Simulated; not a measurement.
**RuGe (quintet): B2PLYP, RPA-PBE over vertical spin and charge gaps, def2-SVP**

Aim: run RuGe (quintet) with these functionals over vertical spin and charge gaps, and hold them against the top wave-function level at the same points.

Computed with an electronic-structure code, Gaussian basis. Level: def2-SVP, all electrons in the functionals, frozen cores in the correlation of double hybrids and RPA.

Plan: B2PLYP, RPA-PBE, at charge 0, quintet; charge 0, triplet; charge 0, septet; charge 1, quartet; charge 1, sextet.

12 further runs of the same task are left out: 2 that didn't finish, 10 set aside as unsound or not needed.

### 1 The system

The geometry is a PBE0/def2-TZVP stationary point (not a proven minimum). No spin-orbit coupling is included. Elements past krypton take def2 core potentials. The filled d shell of Ge may be among the frozen orbitals whatever the setting's name suggests; the logs give the count.

2 atoms, charge 0, spin multiplicity 5.

Atoms are counted from 1 here; the program's logs count them from 0.

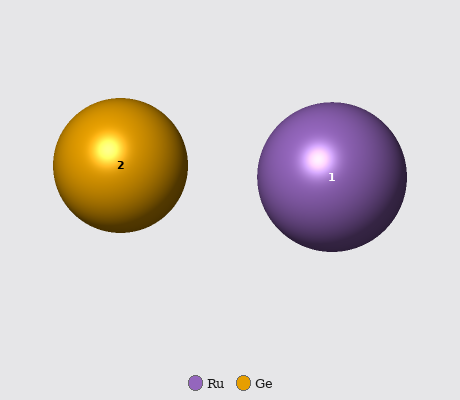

The structure; ruthenium purple, germanium amber; atoms are numbered from 1 in the order of the file.

No dispersion term is added.

The geometry shown and the zero of energy belong to the point charge 0, quintet. The yardstick, UCCSD(T), and other wave-function levels (R restricted, U unrestricted, valence and pair active spaces) come from earlier runs.

### 2 B2PLYP, charge 0, quintet

Input file in.yaml:

```yaml
crystal:
  periodic: [false, false, false]
  atoms:
    - {symbol: Ru, position_ang: [0.000000, 0.000000, 0.000000]}
    - {symbol: Ge, position_ang: [0.000000, 0.000000, 2.274400]}
basis:
  gaussian: {orbitals: def2-SVP}
magnetization: {spin_polarized: true, initial_magnetization: 4}
hamiltonian: {xc: {name: B2PLYP}}
correlation: {electrons: outside_noble_gas}
```

Launch:

```
> dft run in.yaml --threads 1 --pin off --events-out ev --progress --plain --max-ram 2393MiB
```

Log:

```text
Functional definition: B2PLYP
  name "B2PLYP"
  cite "Grimme, J. Chem. Phys. 124, 034108 (2006) doi:10.1063/1.2148954"
  cite "Becke, Phys. Rev. A 38, 3098 (1988) doi:10.1103/PhysRevA.38.3098"
  cite "Lee, Yang & Parr, Phys. Rev. B 37, 785 (1988) doi:10.1103/PhysRevB.37.785"
  parameter a = 0.53
  parameter c = 0.27
  exchange = (1 - a)*b88_x + a*exact_x
  correlation = (1 - c)*lyp_c + c*(mp2_os + mp2_ss)
648 factors; integrals over basis functions are off by at most 6.3e-4 eV
mean field evaluation 1: about -59065.5815 eV, gradient 2.9e1 eV
mean field evaluation 2: about -59065.6219 eV, gradient 2.9e1 eV
mean field evaluation 4: about -59070.3380 eV, gradient 5.6e0 eV
mean field evaluation 8: about -59070.6972 eV, gradient 7.7e-1 eV
mean field evaluation 16: about -59070.8376 eV, gradient 1.8e-2 eV
mean field evaluation 32: about -59070.8376 eV, gradient 1.0e-5 eV
mean field evaluation 64: about -59070.8375 eV, gradient 4.2e-2 eV
mean field evaluation 96: about -59070.8367 eV, gradient 6.8e-2 eV
mean field evaluation 128: about -59068.7364 eV, gradient 1.4e1 eV
mean field evaluation 160: about -59069.3973 eV, gradient 8.4e-2 eV
mean field -59070.83764944 eV, -2170.8132439651 hartree, gradient 4.1e-8 eV, S^2 6.102735; 9 other end points of the search recorded, 0 dependent functions left out
18 core orbitals not correlated: weight in the atoms' cores, before any rotation towards them, 1.000 or more for the frozen orbitals, at most 0.000 for the correlated occupied ones
reference -59070.83776198 eV, -2170.8132481010 hartree; 8, 4 occupied and 37, 41 virtual orbitals, 648 factors
second order -8.49405602 eV of doubles, -0.00000000 eV of singles
Total energy: -59073.13115711 eV, -2170.8975288174 hartree
```

It took 32 s on 1 thread of Arm Neoverse V2, shared host.

From the report: ⟨S²⟩ of the determinant 6.103 (pure quintet: 6.00).

### 3 B2PLYP, charge 0, triplet

Changes to in.yaml since step 2:

```diff
@@ -7,3 +7,3 @@
   gaussian: {orbitals: def2-SVP}
-magnetization: {spin_polarized: true, initial_magnetization: 4}
+magnetization: {spin_polarized: true, initial_magnetization: 2}
 hamiltonian: {xc: {name: B2PLYP}}
```

Launched as before.

Log, cut to the lines that bear on the results:

```text
Functional definition: B2PLYP
  name "B2PLYP"
  cite "Grimme, J. Chem. Phys. 124, 034108 (2006) doi:10.1063/1.2148954"
  cite "Becke, Phys. Rev. A 38, 3098 (1988) doi:10.1103/PhysRevA.38.3098"
  cite "Lee, Yang & Parr, Phys. Rev. B 37, 785 (1988) doi:10.1103/PhysRevB.37.785"
[...]
648 factors; integrals over basis functions are off by at most 6.3e-4 eV
[...]
mean field -59071.31229639 eV, -2170.8306869189 hartree, gradient 5.3e-6 eV, S^2 2.892125; 14 other end points of the search recorded, 0 dependent functions left out
18 core orbitals not correlated: weight in the atoms' cores, before any rotation towards them, 1.000 or more for the frozen orbitals, at most 0.000 for the correlated occupied ones
reference -59071.31241046 eV, -2170.8306911107 hartree; 7, 5 occupied and 38, 40 virtual orbitals, 648 factors
second order -9.92090880 eV of doubles, -0.00000000 eV of singles
Total energy: -59073.99105583 eV, -2170.9291295126 hartree
```

It took 36 s on 1 thread of Arm Neoverse V2, shared host.

From the report: ⟨S²⟩ of the determinant 2.892 (pure triplet: 2.00). The determinant is far from a pure spin state, so its energy mixes those of several spin states (harmless only where they are near-degenerate, as at dissociation).

From charge 0, quintet: -83.0 kJ/mol.

### 4 B2PLYP, charge 0, septet

Changes to in.yaml since step 3:

```diff
@@ -7,3 +7,3 @@
   gaussian: {orbitals: def2-SVP}
-magnetization: {spin_polarized: true, initial_magnetization: 2}
+magnetization: {spin_polarized: true, initial_magnetization: 6}
 hamiltonian: {xc: {name: B2PLYP}}
```

The command is unchanged.

Log, cut to the lines that bear on the results:

```text
Functional definition: B2PLYP
  name "B2PLYP"
  cite "Grimme, J. Chem. Phys. 124, 034108 (2006) doi:10.1063/1.2148954"
  cite "Becke, Phys. Rev. A 38, 3098 (1988) doi:10.1103/PhysRevA.38.3098"
  cite "Lee, Yang & Parr, Phys. Rev. B 37, 785 (1988) doi:10.1103/PhysRevB.37.785"
[...]
648 factors; integrals over basis functions are off by at most 6.3e-4 eV
[...]
mean field -59070.03043697 eV, -2170.7835794539 hartree, gradient 1.6e-8 eV, S^2 12.011730; 8 other end points of the search recorded, 0 dependent functions left out
18 core orbitals not correlated: weight in the atoms' cores, before any rotation towards them, 0.999 or more for the frozen orbitals, at most 0.000 for the correlated occupied ones
reference -59070.03054931 eV, -2170.7835835823 hartree; 9, 3 occupied and 36, 42 virtual orbitals, 648 factors
second order -6.66138391 eV of doubles, -0.00000000 eV of singles
Total energy: -59071.82912296 eV, -2170.8496799450 hartree
```

Run time: 29 s. Hardware: 1 thread of Arm Neoverse V2, shared host.

From the report: ⟨S²⟩ of the determinant 12.012 (pure septet: 12.00).

From charge 0, quintet: +125.6 kJ/mol.

### 5 B2PLYP, charge 1, quartet

Changes to in.yaml since step 4:

```diff
@@ -7,3 +7,4 @@
   gaussian: {orbitals: def2-SVP}
-magnetization: {spin_polarized: true, initial_magnetization: 6}
+total_charge: 1
+magnetization: {spin_polarized: true, initial_magnetization: 3}
 hamiltonian: {xc: {name: B2PLYP}}
```

The command is unchanged.

Log, cut to the lines that bear on the results:

```text
Functional definition: B2PLYP
  name "B2PLYP"
  cite "Grimme, J. Chem. Phys. 124, 034108 (2006) doi:10.1063/1.2148954"
  cite "Becke, Phys. Rev. A 38, 3098 (1988) doi:10.1103/PhysRevA.38.3098"
  cite "Lee, Yang & Parr, Phys. Rev. B 37, 785 (1988) doi:10.1103/PhysRevB.37.785"
[...]
648 factors; integrals over basis functions are off by at most 6.3e-4 eV
[...]
mean field -59064.73990359 eV, -2170.5891559385 hartree, gradient 1.6e-6 eV, S^2 3.851900; 7 other end points of the search recorded, 0 dependent functions left out
18 core orbitals not correlated: weight in the atoms' cores, before any rotation towards them, 1.000 or more for the frozen orbitals, at most 0.000 for the correlated occupied ones
reference -59064.74002640 eV, -2170.5891604514 hartree; 7, 4 occupied and 38, 41 virtual orbitals, 648 factors
second order -8.49050029 eV of doubles, -0.00000000 eV of singles
Total energy: -59067.03246148 eV, -2170.6734058867 hartree
```

Run time: 17 s. Hardware: 1 thread of Arm Neoverse V2, shared host.

From the report: ⟨S²⟩ of the determinant 3.852 (pure quartet: 3.75).

From charge 0, quintet: +588.4 kJ/mol.

### 6 B2PLYP, charge 1, sextet

Changes to in.yaml since step 5:

```diff
@@ -8,3 +8,3 @@
 total_charge: 1
-magnetization: {spin_polarized: true, initial_magnetization: 3}
+magnetization: {spin_polarized: true, initial_magnetization: 5}
 hamiltonian: {xc: {name: B2PLYP}}
```

Same command.

Log, cut to the lines that bear on the results:

```text
Functional definition: B2PLYP
  name "B2PLYP"
  cite "Grimme, J. Chem. Phys. 124, 034108 (2006) doi:10.1063/1.2148954"
  cite "Becke, Phys. Rev. A 38, 3098 (1988) doi:10.1103/PhysRevA.38.3098"
  cite "Lee, Yang & Parr, Phys. Rev. B 37, 785 (1988) doi:10.1103/PhysRevB.37.785"
[...]
648 factors; integrals over basis functions are off by at most 6.3e-4 eV
[...]
mean field -59063.60558507 eV, -2170.5474705016 hartree, gradient 2.2e-7 eV, S^2 8.768033; 7 other end points of the search recorded, 0 dependent functions left out
18 core orbitals not correlated: weight in the atoms' cores, before any rotation towards them, 1.000 or more for the frozen orbitals, at most 0.000 for the correlated occupied ones
reference -59063.60570872 eV, -2170.5474750454 hartree; 8, 3 occupied and 37, 42 virtual orbitals, 648 factors
second order -6.13451574 eV of doubles, -0.00000000 eV of singles
Total energy: -59065.26202796 eV, -2170.6083436551 hartree
```

Wall time 27 s (1 thread of Arm Neoverse V2, shared host).

From the report: ⟨S²⟩ of the determinant 8.768 (pure sextet: 8.75).

From charge 0, quintet: +759.3 kJ/mol.

### 7 RPA-PBE, charge 0, quintet

Input file in.yaml:

```yaml
crystal:
  periodic: [false, false, false]
  atoms:
    - {symbol: Ru, position_ang: [0.000000, 0.000000, 0.000000]}
    - {symbol: Ge, position_ang: [0.000000, 0.000000, 2.274400]}
basis:
  gaussian: {orbitals: def2-SVP}
magnetization: {spin_polarized: true, initial_magnetization: 4}
hamiltonian: {xc: {name: PBE}}
correlation: {method: rpa, electrons: outside_noble_gas}
```

Same command.

Log, cut to the lines that bear on the results:

```text
Functional definition: PBE
  name "PBE"
  cite "Perdew, Burke & Ernzerhof, Phys. Rev. Lett. 77, 3865 (1996) doi:10.1103/PhysRevLett.77.3865"
  parent pbe
[...]
648 factors; integrals over basis functions are off by at most 6.3e-4 eV
[...]
mean field -59082.55718707 eV, -2171.2439290292 hartree, gradient 3.4e-6 eV, S^2 6.032418; 11 other end points of the search recorded, 0 dependent functions left out
18 core orbitals not correlated: weight in the atoms' cores, before any rotation towards them, 0.999 or more for the frozen orbitals, at most 0.000 for the correlated occupied ones
reference -59024.16050786 eV, -2169.0978906508 hartree; 8, 4 occupied and 37, 41 virtual orbitals, 648 factors
Total energy: -59035.49710475 eV, -2169.5145029023 hartree
```

Run time: 24 s. Hardware: 1 thread of Arm Neoverse V2, shared host.

From the report: ⟨S²⟩ of the determinant 6.032 (pure quintet: 6.00).

### 8 RPA-PBE, charge 0, triplet

Changes to in.yaml since step 7:

```diff
@@ -7,3 +7,3 @@
   gaussian: {orbitals: def2-SVP}
-magnetization: {spin_polarized: true, initial_magnetization: 4}
+magnetization: {spin_polarized: true, initial_magnetization: 2}
 hamiltonian: {xc: {name: PBE}}
```

Launched as before.

Log, cut to the lines that bear on the results:

```text
Functional definition: PBE
  name "PBE"
  cite "Perdew, Burke & Ernzerhof, Phys. Rev. Lett. 77, 3865 (1996) doi:10.1103/PhysRevLett.77.3865"
  parent pbe
[...]
648 factors; integrals over basis functions are off by at most 6.3e-4 eV
[...]
mean field -59083.59387717 eV, -2171.2820266875 hartree, gradient 2.9e-6 eV, S^2 2.139780; 8 other end points of the search recorded, 0 dependent functions left out
18 core orbitals not correlated: weight in the atoms' cores, before any rotation towards them, 0.999 or more for the frozen orbitals, at most 0.000 for the correlated occupied ones
reference -59023.44152819 eV, -2169.0714686353 hartree; 7, 5 occupied and 38, 40 virtual orbitals, 648 factors
Total energy: -59036.30194093 eV, -2169.5440800867 hartree
```

Wall time 18 s (1 thread of Arm Neoverse V2, shared host).

From the report: ⟨S²⟩ of the determinant 2.140 (pure triplet: 2.00).

From charge 0, quintet: -77.7 kJ/mol.

### 9 RPA-PBE, charge 0, septet

Changes to in.yaml since step 8:

```diff
@@ -7,3 +7,3 @@
   gaussian: {orbitals: def2-SVP}
-magnetization: {spin_polarized: true, initial_magnetization: 2}
+magnetization: {spin_polarized: true, initial_magnetization: 6}
 hamiltonian: {xc: {name: PBE}}
```

The command is unchanged.

Log, cut to the lines that bear on the results:

```text
Functional definition: PBE
  name "PBE"
  cite "Perdew, Burke & Ernzerhof, Phys. Rev. Lett. 77, 3865 (1996) doi:10.1103/PhysRevLett.77.3865"
  parent pbe
[...]
648 factors; integrals over basis functions are off by at most 6.3e-4 eV
[...]
mean field -59080.88130856 eV, -2171.1823416300 hartree, gradient 5.0e-6 eV, S^2 12.002943; 14 other end points of the search recorded, 0 dependent functions left out
18 core orbitals not correlated: weight in the atoms' cores, before any rotation towards them, 0.999 or more for the frozen orbitals, at most 0.000 for the correlated occupied ones
reference -59024.76188126 eV, -2169.1199907157 hartree; 9, 3 occupied and 36, 42 virtual orbitals, 648 factors
Total energy: -59034.14824238 eV, -2169.4649331245 hartree
```

Wall time 20 s (1 thread of Arm Neoverse V2, shared host).

From the report: ⟨S²⟩ of the determinant 12.003 (pure septet: 12.00).

From charge 0, quintet: +130.1 kJ/mol.

### 10 RPA-PBE, charge 1, quartet

Changes to in.yaml since step 9:

```diff
@@ -7,3 +7,4 @@
   gaussian: {orbitals: def2-SVP}
-magnetization: {spin_polarized: true, initial_magnetization: 6}
+total_charge: 1
+magnetization: {spin_polarized: true, initial_magnetization: 3}
 hamiltonian: {xc: {name: PBE}}
```

Same command.

Log, cut to the lines that bear on the results:

```text
Functional definition: PBE
  name "PBE"
  cite "Perdew, Burke & Ernzerhof, Phys. Rev. Lett. 77, 3865 (1996) doi:10.1103/PhysRevLett.77.3865"
  parent pbe
[...]
648 factors; integrals over basis functions are off by at most 6.3e-4 eV
[...]
mean field -59076.27879629 eV, -2171.0132024238 hartree, gradient 2.6e-6 eV, S^2 3.817461; 11 other end points of the search recorded, 0 dependent functions left out
18 core orbitals not correlated: weight in the atoms' cores, before any rotation towards them, 0.999 or more for the frozen orbitals, at most 0.000 for the correlated occupied ones
reference -59018.34569191 eV, -2168.8842001063 hartree; 7, 4 occupied and 38, 41 virtual orbitals, 648 factors
Total energy: -59029.27159680 eV, -2169.2857197051 hartree
```

Wall time 20 s (1 thread of Arm Neoverse V2, shared host).

From the report: ⟨S²⟩ of the determinant 3.817 (pure quartet: 3.75).

From charge 0, quintet: +600.7 kJ/mol.

### 11 RPA-PBE, charge 1, sextet

Changes to in.yaml since step 10:

```diff
@@ -8,3 +8,3 @@
 total_charge: 1
-magnetization: {spin_polarized: true, initial_magnetization: 3}
+magnetization: {spin_polarized: true, initial_magnetization: 5}
 hamiltonian: {xc: {name: PBE}}
```

Same command.

Log, cut to the lines that bear on the results:

```text
Functional definition: PBE
  name "PBE"
  cite "Perdew, Burke & Ernzerhof, Phys. Rev. Lett. 77, 3865 (1996) doi:10.1103/PhysRevLett.77.3865"
  parent pbe
[...]
648 factors; integrals over basis functions are off by at most 6.3e-4 eV
[...]
mean field -59074.13538357 eV, -2170.9344334591 hartree, gradient 2.0e-6 eV, S^2 8.759453; 11 other end points of the search recorded, 0 dependent functions left out
18 core orbitals not correlated: weight in the atoms' cores, before any rotation towards them, 0.999 or more for the frozen orbitals, at most 0.000 for the correlated occupied ones
reference -59018.52915496 eV, -2168.8909422488 hartree; 8, 3 occupied and 37, 42 virtual orbitals, 648 factors
Total energy: -59027.51967014 eV, -2169.2213375877 hartree
```

Wall time 22 s (1 thread of Arm Neoverse V2, shared host).

From the report: ⟨S²⟩ of the determinant 8.759 (pure sextet: 8.75).

From charge 0, quintet: +769.7 kJ/mol.

### 12 Against the wave-function levels

No level is safe as a reference over these points; UCCSD(T) serves as a yardstick only. It comes from earlier runs at the same points. Energies in kJ/mol, counted from charge 0, quintet; blanks weren't run or aren't comparable.

```tsv
level	quintet to triplet	quintet to septet	ionisation to the quartet cation	ionisation to the sextet cation
UCCSD(T)	-68.9	105.4	583.5	738.7
B2PLYP	-83.0	125.6	588.4	759.3
RPA-PBE	-77.7	130.1	600.7	769.7
```

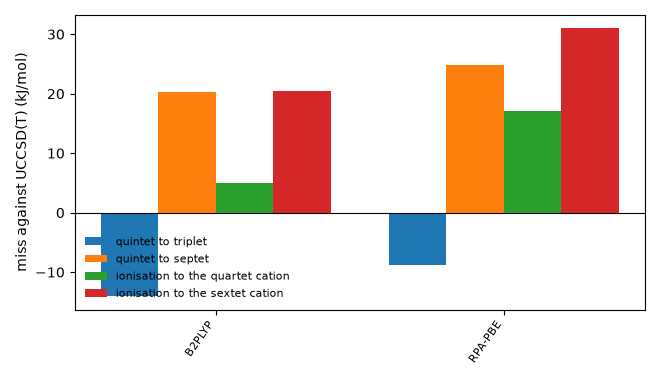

Misses of the gaps against UCCSD(T).

Largest miss and mean time a point (UCCSD(T) took 90 s a point; shared hosts):

```tsv
level	largest miss (kJ/mol)	where	time a point
B2PLYP	+20.5	ionisation to the sextet cation	28 s
RPA-PBE	+31.0	ionisation to the sextet cation	20 s
```

### 13 Outcome

| quantity | value |
| --- | --- |
| quintet to triplet, UCCSD(T) | -68.9 kJ/mol |
| quintet to septet, UCCSD(T) | 105.4 kJ/mol |
| ionisation to the quartet cation, UCCSD(T) | 583.5 kJ/mol |
| ionisation to the sextet cation, UCCSD(T) | 738.7 kJ/mol |
| largest miss, B2PLYP | +20.5 kJ/mol (ionisation to the sextet cation) |
| largest miss, RPA-PBE | +31.0 kJ/mol (ionisation to the sextet cation) |

In words: Of the functionals, B2PLYP keep the smallest largest miss at the points compared (at most 20.5 kJ/mol) and RPA-PBE strays most (31.0 kJ/mol, at ionisation to the sextet cation). B2PLYP clearly breaks the spin symmetry at some points (⟨S²⟩ up to 0.89 above the pure value), so energy there is bought with a mixed spin. Functionals and the yardstick converge differently with the basis, so part of each miss in def2-SVP is the basis. The yardstick itself may be off where one determinant is a poor start.
